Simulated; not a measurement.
# Li5SbO5 (C2/m): Li_Sb, q = −1, part 2 of 2

How does the lattice of Li5SbO5 (C2/m) respond to Li_Sb at charge −1, and which states lie at the filling edge? The model is a cell of 88 host atoms with 1 Sb taken out and 1 Li put in.

Plane-wave PAW DFT, PBEsol; relaxation and single points of a defect supercell at fixed charge in a uniform background.

So far: Starting point; Relaxing the atoms, PBEsol.

**3. Levels and charges at this geometry**

Level of this step: plane-wave PAW DFT, PBEsol; single point of a charged defect supercell on the structure relaxed with PBEsol.

Defect states can disperse in a cell of this size, so the energy is taken again at a 2×2×2 shifted mesh, on the relaxed structure. This run also reports how far each state near the gap is spread, and the spin density at the nuclei.

The sampling is now a 2×2×2 shifted mesh.

The input, qm1_M1.point/input.yaml:

```yaml
crystal:
  checkpoint: "../qm1_M1.relax.run"
  host: checkpoint
total_charge: -1
basis:
  ecutwfc: 420
  xc_grid: 2
hamiltonian:
  xc: pbesol
kpoints:
  mp_grid: { grid: [2, 2, 2], shift: [0.5, 0.5, 0.5] }
magnetization:
  spin_polarized: true
  initial_magnetization: 1
  spin_locking: { lock_magnetization: hard }
scf:
  occupations: { method: fermi_dirac, width: 0.01 }
  max_iter: 80
output:
  forces: true
  eigenvalues: true
  charged_corrections:
    epsilon: [3.28, 3.42, 3.24]
    static_epsilon: [[14.06, 0.0, 0.71], [0.0, 11.71, 0.0], [0.71, 0.0, 10.3]]
    defect_position: [0.5, 0.5, 0.5]
  eigenstates: { localisation: true }
  populations: true
  efg: {}
checkpoint:
  read: "../qm1_M1.relax.run"
  write: "../qm1_M1.point.run"
  compress: false
  write_wavefunctions: false
  write_every: 100000
```

Run with:

```
dft run input.yaml --threads 4 --pin off --max-ram 7536MiB --backend cpu --events-out ev --progress --plain --runs-dir out
```

Numbers of over 12 decimals in the logs are rounded to 6 here.

Output:

```text
[...]
crystal.checkpoint: the structure is that of <dir>, a `relax` run, at its step 17: its result, under pbesol at a charge of -1 e; 88 atoms read, 0 with a starting moment; crystal.structure_sha256 for this input is
Sb: output.efg is read without spin–orbit coupling, which moves field gradients at and beside such atoms by some per cent and up to a factor of two; PAW files take it under magnetization.noncollinear and magnetization.spin_orbit
[...]
Crystal: 88 atoms, lattice volume = 855.080 Å³
Basis set: ecut = 420 eV, 16739 PW (Γ), exchange–correlation on 144×144×160 points (8 copies of the dense FFT grid, shifted against one another)
Bands: 323, of which v1, the nominal top of the filled ones, is band 235 counted from 1 (234 counted from 0)
Symmetry: 1 space group operations
[...]
k-points: 4 of 8 (time reversal used)
[...]
Stability of the state it starts from, as read at its close in the collinear treatment: not read negative (Ritz values of 1 − χ₀K, real part plus size of imaginary part, from 0.95 to 1.1, by its mixing steps under no symmetry); [...]
Starting moments: Σ|m| = 1 μB on 88 of 88 sites; this step starts from the density that it was given
[...]
iter 1 solved again at ethr=2.36e-5 eV; its pass at ethr=3.10e-3 eV (dr2=1.11e-1 eV) is discarded
[...]
SCF iter  19: F=-75667.244513 eV  HF=-75667.244513 eV  |F-HF|=4.14e-8  |Δ(HF+E_count)|=   1.87e-8  Δρ=8.24e-7 (↑6.41e-7 ↓8.24e-7)  dr2=5.41e-8  dr2_m=8.15e-10  M=1.000 μB ∫|m|=2.704 μB  ethr=2.13e-11  ⟨swp⟩=12.2  Hψ=12073  notcnv=0
SCF 1 converged in 19 iterations: F = -75667.244513 eV  dr2 = 5.41e-8
[...]
SCF converged after 19 iterations
[...]
Magnetization: 1.0000 μB (235.0000 up, 234.0000 down)
Absolute magnetization: 2.7186 μB (∫|ρ↑−ρ↓|, with the PAW one-centre terms)
[...]
Per-site moments (μB) at R_I (Å): [(0.000224588, 0.777651), (0.000209937, 0.798497), (0.00150415, 0.790889), [... 85 left out ...]
Free energy (F): -75667.244513 eV
[...]
Internal energy: -75667.238644 eV  (E = F + TS)
E sigma→0 (E₀):  -75667.241578 eV
Entropy (-TS):   -0.005869 eV (-0.067 meV/atom)
Fermi energy:    4.722871 (↑ 4.687927, ↓ 4.988863) eV
[...]
--- Forces (eV/Å), atoms counted from 1 ---
  atom   1  Li    -0.00459276     0.00062229     0.00697600
  atom   2  Li    -0.02476812     0.00139173     0.00933761
  atom   3  Li     0.01156707    -0.00132610     0.01484534
  [... 5 atoms left out ...]
  atom   9  O     -0.05097643     0.00083693    -0.10338872
  [... 12 atoms left out ...]
  atom  22  O     -0.00475609     0.00038607    -0.02044868
  [... 18 atoms left out ...]
  atom  41  O      0.00050972     0.11333681    -0.00121960
  [... 17 atoms left out ...]
  atom  59  Li     0.02298344     0.00169284     0.02047615
  [... 3 atoms left out ...]
  atom  63  O     -0.00022040    -0.11140559     0.00133064
  [... 9 atoms left out ...]
  atom  73  O      0.00457804    -0.00109298     0.02382826
  [... 7 atoms left out ...]
  atom  81  Li    -0.01160797     0.00042241    -0.01580331
  [... 1 atom left out ...]
  atom  83  Li    -0.00055203     0.00013869     0.00035126
  [... 3 atoms left out ...]
  atom  87  O      0.05065427    -0.00179312     0.10135094
  [... 1 atom left out ...]
  max |Σ_I F_I| component: 1.79e-5 eV/Å
--- PAW observables at the nuclei: V_zz in 10²¹ V/m², potentials from the cell's mean, atoms counted from 1 ---
  [... 4 lines on atoms farther from the defect left out ...]
  atom   3  Li V_zz =    -0.053509   η = 0.4428   by run symmetry: allowed
            electrostatic potential = -169.425476 V   contact ρ = 93.145299 e/Å³   contact ρ_s (e/Å³): all electrons +0.016840, valence +0.016755
  [... 10 lines on atoms farther from the defect left out ...]
  atom   9  O  V_zz =   +11.332478   η = 0.2368   by run symmetry: allowed
[...]
atom  22  O  V_zz =   +11.621715   η = 0.2707   by run symmetry: allowed
[...]
atom  41  O  V_zz =    +3.709892   η = 0.9571   by run symmetry: allowed
[...]
atom  59  Li V_zz =    +0.166712   η = 0.9932   by run symmetry: allowed
[...]
atom  63  O  V_zz =    +3.710182   η = 0.9559   by run symmetry: allowed
[...]
atom  73  O  V_zz =   +11.623833   η = 0.2706   by run symmetry: allowed
[...]
atom  81  Li V_zz =    -0.053580   η = 0.4438   by run symmetry: allowed
[...]
atom  83  Li V_zz =    -0.115795   η = 0.0773   by run symmetry: allowed
[...]
atom  87  O  V_zz =   +11.332917   η = 0.2362   by run symmetry: allowed
[...]
--- Charged-cell corrections in eV (Makov–Payne, q = -1.000 e, ε = [3.280, 3.420, 3.240] of the electrons, [[14.060, 0.000, 0.710], [0.000, 11.710, 0.000], [0.710, 0.000, 10.300]] with the ions) ---
[...]
F Makov-Payne    = n/a  (the rows are of the electrons' constant alone; dft place-levels tells what screens the charge)
[...]
--- Band table (eV; the first three rows and the last of 8) ---
[...]
[... further k-points left out ...]
--- Löwdin populations: 88 sites ---
  site symbol       q [e]    m [muB]
     0     Li      2.2649     0.0003
     1     Li      2.2484     0.0006
     2     Li      2.2684    -0.0003
  [... 5 atoms left out ...]
     8      O      6.9856     0.4013
  [... 12 atoms left out ...]
    21      O      7.0142     0.4220
  [... 18 atoms left out ...]
    40      O      6.9225    -0.2258
  [... 17 atoms left out ...]
    58     Li      2.2697    -0.0003
  [... 3 atoms left out ...]
    62      O      6.9226    -0.2257
  [... 9 atoms left out ...]
    72      O      7.0142     0.4221
  [... 7 atoms left out ...]
    80     Li      2.2684    -0.0003
  [... 1 atom left out ...]
    82     Li      2.2708    -0.0093
  [... 3 atoms left out ...]
    86      O      6.9857     0.4015
  [... 1 atom left out ...]
  spilling = 0.009627 (of n_electrons = 469.000000)
```

Wall time 5.7 min (4 threads of Arm Neoverse V2, shared host); peak memory 5.6 GiB.

Under PBEsol at a 2×2×2 shifted mesh the largest force component on this structure is 0.11 eV/Å, so it isn't at rest in these settings.

States next to the filling edge at the first k-point, on the run's own zero (eigenstates.tsv). The participation number counts the atoms that a state is spread over, of 88; bands count from 0.

```
spin  band  energy (eV)  occupation  participation  largest share on  share
down   228        4.424        1.00           18.5               O19   0.12
down   229        4.436        1.00           25.3               O41   0.07
down   230        4.602        1.00           11.7               O73   0.17
down   231        4.660        1.00           12.9               O22   0.14
down   232        4.665        1.00            8.3               O41   0.17
down   233        4.750        1.00           10.7               O22   0.15
down   234        5.213        0.00            6.1                O9   0.20
down   235        5.264        0.00            6.8               O22   0.19
down   236        8.114        0.00           43.6              Sb28   0.06
down   237        8.449        0.00           29.6              Sb39   0.07
down   238        8.593        0.00           33.3              Sb28   0.07
  up   228        4.324        1.00           32.4                O9   0.06
  up   229        4.336        1.00           30.9               O54   0.06
  up   230        4.378        1.00           29.8               O73   0.06
  up   231        4.416        1.00            9.9               O19   0.17
  up   232        4.458        1.00           31.0               O66   0.06
  up   233        4.591        1.00           13.9               O22   0.12
  up   234        4.699        0.24           13.0               O41   0.14
  up   235        4.883        0.00            7.3               O41   0.23
  up   236        8.104        0.00           43.0              Sb28   0.06
  up   237        8.441        0.00           29.7              Sb39   0.07
  up   238        8.590        0.00           33.5              Sb28   0.07
```

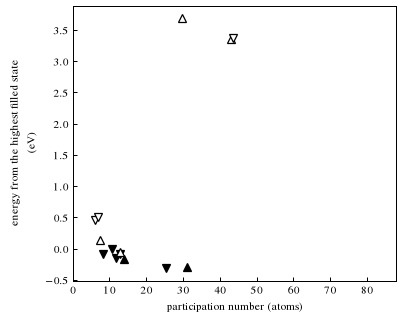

States next to the filling edge at the first k-point: energy against spread. Filled marks are occupied, open marks empty; triangles up and down are the spins.

Valence electrons by atom (Löwdin), nearest atoms first, with the excess over far atoms of the same element, which can also hold differences between inequivalent host sites (the log counts sites from 0):

```
atom  distance from the centre (Å)  electrons  excess
Li83                          0.01      2.271   0.010
  O9                          1.99      6.986  -0.046
 O87                          2.00      6.986  -0.046
 O22                          2.04      7.014  -0.017
 O73                          2.05      7.014  -0.017
 O63                          2.06      6.923  -0.109
 O41                          2.08      6.923  -0.109
 Li3                          2.51      2.268   0.008
```

The largest moments in the atoms' spheres: O73 0.34, O22 0.34, O87 0.33, O9 0.33, O41 -0.19, O63 -0.19 μB.

**4. What came out**

```yaml
charge: −1
total_moment: 1.00 μB, locked in the input
energy_gained_in_the_first_finished_relaxation_of_this_state_as_set_up: 2.41 eV, from the randomly displaced start
largest_displacement_from_the_ideal_sites: 0.35 Å
neighbours_of_li83: O 1.99, O 1.99, O 2.05, O 2.05, O 2.07, O 2.07 Å
move_of_li83_off_its_site: 0.00 Å
states_at_the_filling_edge: filled in part
largest_moment_in_an_atom_s_sphere: 0.34 μB on O73; 3 others come within a tenth of that
```

At charge −1 the cell relaxes by 2.41 eV from its start (a figure that depends in part on that start) in its first finished relaxation; after the last one (PBEsol) atoms stand up to 0.35 Å from the ideal sites. The energy fell by 2.409 eV from the randomly displaced start; against the sites as typed, O19 ends farthest off, by 0.35 Å, once the mean shift is taken out. Under PBEsol at a 2×2×2 shifted mesh, some levels at the filling edge are filled in part, under a smearing of 0.01 eV. What this leaves open: the images are only 8.1 Å apart; PBEsol makes the gap too small and tends to spread out bound carriers; spin–orbit coupling, which can matter with heavy atoms, is left out; force components of up to 0.11 eV/Å remain in a run at the final settings.

[Logs are printed without paths, hosts, clocks, repeated set-up lines and the standing remarks that a program may print on its own settings, such as how far it seeks lower states.]

[Hosts, paths, dates, database ids (printed as entryN), source tags and the programs' standing remarks are cut or masked in the printed files.]

[A defect's name tells the site on which it was built; relaxed atoms can leave that site.]

[For some hosts the program warned that the k-mesh of the response run may be too coarse for force constants and the static dielectric constant; such warnings are not shown here.]
